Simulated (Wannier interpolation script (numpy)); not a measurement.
# How HfTc turns charge current into spin current

HfTc (space group Pm3̄m, No. 221), a = 3.270 Å. The sum runs over 64 × 64 × 64 k-points of a Wannier model, built from a PBE run with spin–orbit coupling in the unnamed code on 4 × 4 × 4 points, with Fermi occupations at 300 K. The component σ^z_xy gives the flow along x of spin along z when the field points along y; the unit is (ħ/e) S/cm, and numbers given in ħ/2e are twice as large. In this cubic crystal one number holds for every such set of perpendicular axes, up to the sign.

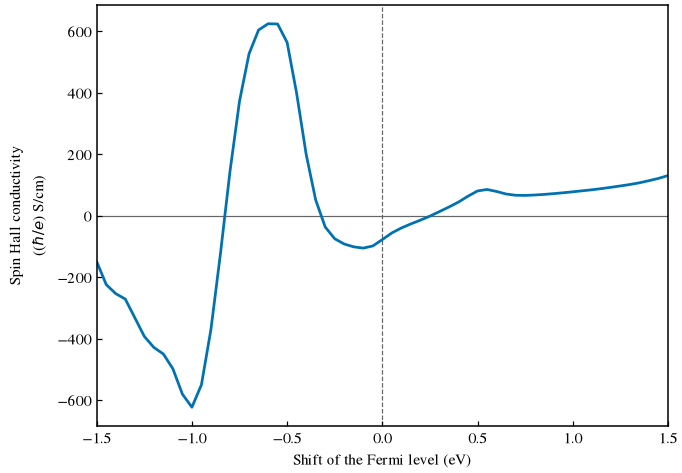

**How large is the spin Hall conductivity at the Fermi level?** −78 (ħ/e) S/cm.

**Does the sign change within the plot, and where?** Yes, at about −0.85, −0.30 and +0.25 eV.

**Would a small change of filling matter?** Yes: within ±0.1 eV the value runs from −105 to −40 (ħ/e) S/cm.

Other potentials or Wannier functions can move such values by a tenth or more. Small kinks in the curve can come from the finite mesh. Moving along the axis means filling or emptying the same bands, so it only hints at what an alloy would do. The sum holds the intrinsic contribution only, without scattering. Whether HfTc has this structure at room temperature isn't tested here.

Values given without a source come from calculations.

Run time: 76 s on 2 threads of Arm Neoverse N1, shared host (Wannier interpolation script, sums over meshes up to 64×64×64, PBE, spin-orbit, HfTc, 2 atoms, k-mesh 4×4×4, cutoff 500 eV). The earlier runs whose files it reads are not counted.
